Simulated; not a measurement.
# CH4AlFSi: one molecule under many settings

Aim: run CH4AlFSi under a spread of inputs, and see what each costs and gives.

The runs use an electronic-structure code, Gaussian basis; the settings change from run to run.

### Step 1. The molecule

An earlier PBE0-D4 in a triple-zeta def2 set relaxation fixed the geometry.

SMILES `[F][Al]1[CH2][SiH2]1`, 8 atoms, charge 0, spin multiplicity 1.

Atoms are counted from 1 here; the program's logs count them from 0.

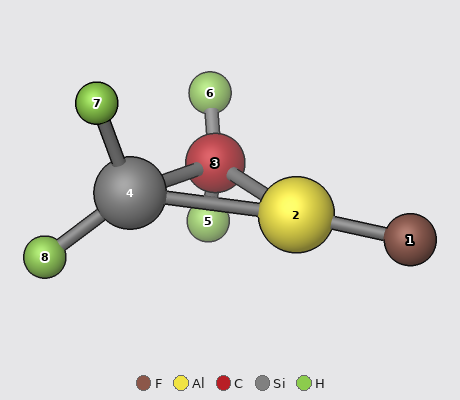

The geometry (fluorine brown, aluminium yellow, carbon red, silicon grey, hydrogen green); atoms are numbered from 1 in the order of the file.

### Step 2. wB97X/6-31++G**

Set apart from the defaults: atoms shaken by 0.08 Å.

Input file in.yaml:

```yaml
crystal:
  periodic: [false, false, false]
  atoms:
    - {symbol: F, position_ang: [-0.640559, 0.252192, 3.053936]}
    - {symbol: Al, position_ang: [-0.415406, 0.002883, 1.355243]}
    - {symbol: C, position_ang: [0.509932, 0.796584, 0.002163]}
    - {symbol: Si, position_ang: [-0.620019, -0.756446, -0.655910]}
    - {symbol: H, position_ang: [1.591801, 0.397807, 0.138098]}
    - {symbol: H, position_ang: [0.797376, 1.483536, -0.693019]}
    - {symbol: H, position_ang: [-1.690967, -0.170701, -1.550803]}
    - {symbol: H, position_ang: [-0.029779, -1.945244, -1.455259]}
basis:
  gaussian: {orbitals: "6-31++G**"}
hamiltonian: {xc: {name: wB97X}}
```

Command:

```bash
> dft run in.yaml --threads 2 --pin off --events-out ev --progress --plain --max-ram 4352MiB
```

The program printed:

```text
Functional definition: wB97X
  name "wB97X"
  cite "Chai & Head-Gordon, J. Chem. Phys. 128, 084106 (2008) doi:10.1063/1.2834918"
  cite "Becke, J. Chem. Phys. 107, 8554 (1997) doi:10.1063/1.475007"
  parameter omega = 0.3/bohr
  parameter cx = 0.157706
  parameter cx1 = 0.726479
  parameter cx2 = 1.04760
  parameter cx3 = -5.70635
  parameter cx4 = 13.2794
  parameter css1 = -4.33879
  parameter css2 = 18.2308
  parameter css3 = -31.7430
  parameter css4 = 17.2901
  parameter cos1 = 2.37031
  parameter cos2 = -11.3995
  parameter cos3 = 6.58405
  parameter cos4 = -3.78132
  # The coefficients of nought are those of the uniform gas.
  exchange = spin_sum(e_x_unif_sr(omega)*poly(b97_u_x, 1 - cx, cx1, cx2, cx3, cx4)) + cx*exact_x_sr(omega)
      + exact_x_lr(omega)
  correlation = spin_sum(e_c_pw_same_spin*poly(b97_u_same, 1, css1, css2, css3, css4))
      + integral(e_c_pw_opposite_spin*poly(b97_u_opposite, 1, cos1, cos2, cos3, cos4))
1050 factors; their error is unknown
282 factors; integrals over basis functions are off by at most 1.7e-5 eV
mean field evaluation 1: about -18284.2411 eV, gradient 5.8e1 eV
mean field evaluation 2: about -18284.4281 eV, gradient 6.0e1 eV
mean field evaluation 4: about -18291.5517 eV, gradient 3.3e0 eV
mean field evaluation 8: about -18291.5785 eV, gradient 3.7e-2 eV
mean field evaluation 16: about -18291.6096 eV, gradient 4.2e-5 eV
mean field -18291.60958815 eV, -672.2042538664 hartree, gradient 4.2e-5 eV, S^2 0.000000; 0 other end points of the search recorded, 0 dependent functions left out
reference -18291.60951550 eV, -672.2042511964 hartree; 23, 23 occupied and 85, 85 virtual orbitals, 1050 factors
Total energy: -18291.60951550 eV, -672.2042511964 hartree
```

Wall time 2.5 s (2 threads of Intel Xeon 6975P-C, shared host).

### Step 3. CAM-B3LYP/ANO-RCC-VTZP

Set apart from the defaults: charge +1, multiplicity 2, restricted open-shell orbitals, atoms shaken by 0.03 Å, finite nuclei, a point charge of 0.50 e beside it, D3(BJ) dispersion.

Input file in.yaml:

```yaml
crystal:
  periodic: [false, false, false]
  atoms:
    - {symbol: F, position_ang: [-0.667292, 0.347328, 3.000700]}
    - {symbol: Al, position_ang: [-0.405454, 0.004571, 1.435490]}
    - {symbol: C, position_ang: [0.621860, 0.681677, -0.118310]}
    - {symbol: Si, position_ang: [-0.430086, -0.760389, -0.753551]}
    - {symbol: H, position_ang: [1.666987, 0.283921, 0.084286]}
    - {symbol: H, position_ang: [0.655314, 1.596698, -0.670659]}
    - {symbol: H, position_ang: [-1.583316, -0.256921, -1.573278]}
    - {symbol: H, position_ang: [0.166037, -1.943791, -1.471453]}
basis:
  gaussian: {orbitals: ANO-RCC-VTZP, nuclear_model: gaussian, point_charges: [{charge: 0.50, position_ang: [5.141, 0.024, 1.000]}]}
total_charge: 1
magnetization: {spin_polarized: false, initial_magnetization: 1}
hamiltonian: {xc: {name: CAM-B3LYP}, dispersion: d3bj}
```

Launched as before.

The program printed:

```text
Functional definition: CAM-B3LYP
  name "CAM-B3LYP"
  cite "Yanai, Tew & Handy, Chem. Phys. Lett. 393, 51 (2004) doi:10.1016/j.cplett.2004.06.011"
  cite "Iikura, Tsuneda, Yanai & Hirao, J. Chem. Phys. 115, 3540 (2001) doi:10.1063/1.1383587"
  cite "Becke, Phys. Rev. A 38, 3098 (1988) doi:10.1103/PhysRevA.38.3098"
  cite "Lee, Yang & Parr, Phys. Rev. B 37, 785 (1988) doi:10.1103/PhysRevB.37.785"
  cite "Vosko, Wilk & Nusair, Can. J. Phys. 58, 1200 (1980) doi:10.1139/p80-159"
  parameter alpha = 0.19
  parameter beta = 0.46
  parameter omega = 0.33/bohr
  parameter ac = 0.81
  # Exact exchange under (alpha + beta erf(omega r))/r, Becke's under what is left of 1/r.
  exchange = (1 - alpha - beta)*b88_x + beta*b88_x_sr(omega) + alpha*exact_x + beta*exact_x_lr(omega)
  correlation = (1 - ac)*vwn5_c + ac*lyp_c
1396 factors; their error is unknown
404 factors; integrals over basis functions are off by at most 1.7e-5 eV
mean field evaluation 1: about -18302.1461 eV, gradient 9.0e1 eV
mean field evaluation 2: about -18274.0899 eV, gradient 1.5e2 eV
mean field evaluation 4: about -18316.7673 eV, gradient 1.1e1 eV
mean field evaluation 8: about -18317.0799 eV, gradient 1.1e-1 eV
mean field evaluation 16: about -18317.1356 eV, gradient 2.9e-4 eV
mean field -18317.13559610 eV, -673.1423173561 hartree, gradient 6.2e-5 eV, S^2 0.750000; 1 other end points of the search recorded, 0 dependent functions left out
reference -18317.13574415 eV, -673.1423227971 hartree; 23, 22 occupied and 161, 162 virtual orbitals, 1396 factors
Total energy: -18317.27097231 eV, -673.1472923401 hartree
Relativity: scalar
```

It took 8 s on 2 threads of Intel Xeon 6975P-C, shared host; peak memory 0.76 GiB.

### Step 4. revPBE/def2-SVP

Input file in.yaml:

```yaml
crystal:
  periodic: [false, false, false]
  atoms:
    - {symbol: F, position_ang: [-0.646929, 0.298264, 3.010241]}
    - {symbol: Al, position_ang: [-0.382161, 0.026436, 1.410700]}
    - {symbol: C, position_ang: [0.639678, 0.673699, -0.089077]}
    - {symbol: Si, position_ang: [-0.468073, -0.784149, -0.753025]}
    - {symbol: H, position_ang: [1.665888, 0.300660, 0.051476]}
    - {symbol: H, position_ang: [0.682839, 1.617007, -0.631680]}
    - {symbol: H, position_ang: [-1.593440, -0.278612, -1.587122]}
    - {symbol: H, position_ang: [0.194299, -1.910305, -1.467312]}
basis:
  gaussian: {orbitals: def2-SVP}
hamiltonian: {xc: {name: revPBE}}
output: {forces: true}
```

The command is unchanged.

The program printed:

```text
Functional definition: revPBE
  name "revPBE"
  cite "Zhang & Yang, Phys. Rev. Lett. 80, 890 (1998) doi:10.1103/PhysRevLett.80.890"
  cite "Perdew, Burke & Ernzerhof, Phys. Rev. Lett. 77, 3865 (1996) doi:10.1103/PhysRevLett.77.3865"
  parameter kappa = 1.245
  parameter beta = 0.06672455060314922
  exchange = pbe_x(kappa = kappa, mu = beta*pi^2/3)
  correlation = pbe_c(beta = beta)
927 factors; their error is unknown
mean field evaluation 1: about -18271.0012 eV, gradient 6.8e1 eV
mean field evaluation 2: about -18233.7351 eV, gradient 1.2e2 eV
mean field evaluation 4: about -18281.9511 eV, gradient 8.2e0 eV
mean field evaluation 8: about -18282.2334 eV, gradient 2.8e-1 eV
mean field evaluation 16: about -18282.1683 eV, gradient 1.2e-4 eV
mean field -18282.16825366 eV, -671.8572912231 hartree, gradient 3.3e-5 eV, S^2 0.000000; 0 other end points of the search recorded, 0 dependent functions left out
the calculation of the forces begins
reference -18282.16830260 eV, -671.8572930219 hartree; 23, 23 occupied and 61, 61 virtual orbitals, 927 factors
Total energy: -18282.16830260 eV, -671.8572930219 hartree
Atom 0 at    -0.646929     0.298264     3.010241 Å, force    -0.202771     0.174818     1.162539 eV/Å
Atom 1 at    -0.382161     0.026436     1.410700 Å, force     0.018253    -0.194036    -0.629011 eV/Å
Atom 2 at     0.639678     0.673699    -0.089077 Å, force    -0.096841     0.070084     0.115713 eV/Å
Atom 3 at    -0.468073    -0.784149    -0.753025 Å, force    -0.182291    -0.306232    -0.011310 eV/Å
Atom 4 at     1.665888     0.300660     0.051476 Å, force     0.523224    -0.167537     0.079138 eV/Å
Atom 5 at     0.682839     1.617007    -0.631680 Å, force     0.048979     0.574101    -0.333485 eV/Å
Atom 6 at    -1.593440    -0.278612    -1.587122 Å, force    -0.269939     0.118385    -0.196711 eV/Å
Atom 7 at     0.194299    -1.910305    -1.467312 Å, force     0.161386    -0.269583    -0.186873 eV/Å
Dipole moment:     0.116137     0.045677    -0.111929 e Å
```

Run time: 0.6 s. Hardware: 2 threads of Intel Xeon 6975P-C, shared host.

Largest force 1.193 eV/Å, dipole 0.81 D.

### Step 5. PBE0-DH/aug-cc-pVTZ

Set apart from the defaults: charge -1, multiplicity 2.

in.yaml, as its differences from that of step 4:

```diff
@@ -12,4 +12,5 @@
 basis:
-  gaussian: {orbitals: def2-SVP}
-hamiltonian: {xc: {name: revPBE}}
-output: {forces: true}
+  gaussian: {orbitals: aug-cc-pVTZ}
+total_charge: -1
+magnetization: {spin_polarized: true, initial_magnetization: 1}
+hamiltonian: {xc: {name: PBE0-DH}}
```

The command is unchanged.

The program printed:

```text
Functional definition: PBE0-DH
  name "PBE0-DH"
  cite "Brémond & Adamo, J. Chem. Phys. 135, 024106 (2011) doi:10.1063/1.3604569"
  cite "Perdew, Burke & Ernzerhof, Phys. Rev. Lett. 77, 3865 (1996) doi:10.1103/PhysRevLett.77.3865"
  parameter a = 1/2
  parameter c = 1/8
  exchange = (1 - a)*pbe_x + a*exact_x
  correlation = (1 - c)*pbe_c + c*(mp2_os + mp2_ss)
1638 factors; integrals over basis functions are off by at most 7.8e-4 eV
mean field evaluation 1: about -18278.1140 eV, gradient 2.6e1 eV
mean field evaluation 2: about -18278.2020 eV, gradient 2.6e1 eV
mean field evaluation 4: about -18282.0038 eV, gradient 2.7e0 eV
mean field evaluation 8: about -18282.0914 eV, gradient 2.1e-1 eV
mean field evaluation 16: about -18282.0956 eV, gradient 3.1e-2 eV
mean field evaluation 32: about -18282.1159 eV, gradient 4.9e-6 eV
mean field evaluation 64: about -18282.1117 eV, gradient 3.3e-2 eV
mean field evaluation 96: about -18282.0581 eV, gradient 6.9e-1 eV
mean field evaluation 128: about -18282.1149 eV, gradient 2.1e-1 eV
mean field -18282.11588227 eV, -671.8553666101 hartree, gradient 4.9e-6 eV, S^2 0.757748; 11 other end points of the search recorded, 0 dependent functions left out
12 core orbitals not correlated: weight in the atoms' cores, before any rotation towards them, 1.000 or more for the frozen orbitals, at most 0.000 for the correlated occupied ones
reference -18282.11591480 eV, -671.8553678056 hartree; 12, 11 occupied and 260, 261 virtual orbitals, 1638 factors
second order -21.85486641 eV of doubles, -0.00000000 eV of singles
Total energy: -18284.84777310 eV, -671.9557617464 hartree
```

It took 1.9 min on 2 threads of Intel Xeon 6975P-C, shared host; peak memory 1.5 GiB.

⟨S²⟩ 0.758.

### Step 6. wB97X-V/pcseg-2

This run has a grid of angular degree 11.

in.yaml, as its differences from that of step 5:

```diff
@@ -12,5 +12,4 @@
 basis:
-  gaussian: {orbitals: aug-cc-pVTZ}
-total_charge: -1
-magnetization: {spin_polarized: true, initial_magnetization: 1}
-hamiltonian: {xc: {name: PBE0-DH}}
+  gaussian: {orbitals: pcseg-2, final_grid: {core_spheres: 5, valence_spheres: 4, degree: 11}}
+hamiltonian: {xc: {name: wB97X-V}}
+output: {forces: true}
```

Same command.

The program printed:

```text
Functional definition: wB97X-V
  name "wB97X-V"
  cite "Mardirossian & Head-Gordon, Phys. Chem. Chem. Phys. 16, 9904 (2014) doi:10.1039/C3CP54374A"
  cite "Becke, J. Chem. Phys. 107, 8554 (1997) doi:10.1063/1.475007"
  cite "Vydrov & Van Voorhis, J. Chem. Phys. 133, 244103 (2010) doi:10.1063/1.3521275"
  parameter omega = 0.3/bohr
  parameter cx = 0.167
  parameter cx1 = 0.603
  parameter cx2 = 1.194
  parameter css0 = 0.556
  parameter css1 = -0.257
  parameter cos0 = 1.219
  parameter cos1 = -1.850
  parameter b = 6.0
  parameter c = 0.01
  exchange = spin_sum(e_x_unif_sr(omega)*poly(b97_u_x, 1 - cx, cx1, cx2)) + cx*exact_x_sr(omega) + exact_x_lr(omega)
  correlation = spin_sum(e_c_pw_same_spin*poly(b97_u_same, css0, css1))
      + integral(e_c_pw_opposite_spin*poly(b97_u_opposite, cos0, cos1)) + vv10(b, c)
1044 factors; their error is unknown
242 factors; integrals over basis functions are off by at most 1.5e-5 eV
mean field evaluation 1: about -18286.1973 eV, gradient 5.7e1 eV
mean field evaluation 2: about -18286.7447 eV, gradient 5.7e1 eV
mean field evaluation 4: about -18292.7563 eV, gradient 3.0e0 eV
mean field evaluation 8: about -18292.7822 eV, gradient 7.1e-2 eV
mean field evaluation 16: about -18292.8097 eV, gradient 9.7e-5 eV
mean field -18292.80967621 eV, -672.2483562891 hartree, gradient 5.3e-5 eV, S^2 0.000000; 0 other end points of the search recorded, 0 dependent functions left out
the calculation of the forces begins
reference -18292.80967272 eV, -672.2483561608 hartree; 23, 23 occupied and 161, 161 virtual orbitals, 1044 factors
Total energy: -18292.80967272 eV, -672.2483561608 hartree
Atom 0 at    -0.646929     0.298264     3.010241 Å, force    -0.031691    -0.012701     0.063396 eV/Å
Atom 1 at    -0.382161     0.026436     1.410700 Å, force     0.090188     0.011590    -0.194406 eV/Å
Atom 2 at     0.639678     0.673699    -0.089077 Å, force    -0.079633    -0.116282    -0.024600 eV/Å
Atom 3 at    -0.468073    -0.784149    -0.753025 Å, force    -0.021142     0.028980     0.008517 eV/Å
Atom 4 at     1.665888     0.300660     0.051476 Å, force     0.029692     0.044329     0.021375 eV/Å
Atom 5 at     0.682839     1.617007    -0.631680 Å, force     0.006420     0.003905     0.030349 eV/Å
Atom 6 at    -1.593440    -0.278612    -1.587122 Å, force     0.043592    -0.019215     0.028180 eV/Å
Atom 7 at     0.194299    -1.910305    -1.467312 Å, force    -0.037426     0.059393     0.067189 eV/Å
Dipole moment:     0.087203    -0.000897    -0.146595 e Å
```

It took 2.9 s on 2 threads of Intel Xeon 6975P-C, shared host; peak memory 0.45 GiB.

Largest force 0.215 eV/Å, dipole 0.82 D.

(Part 1 of 2 ends here.)
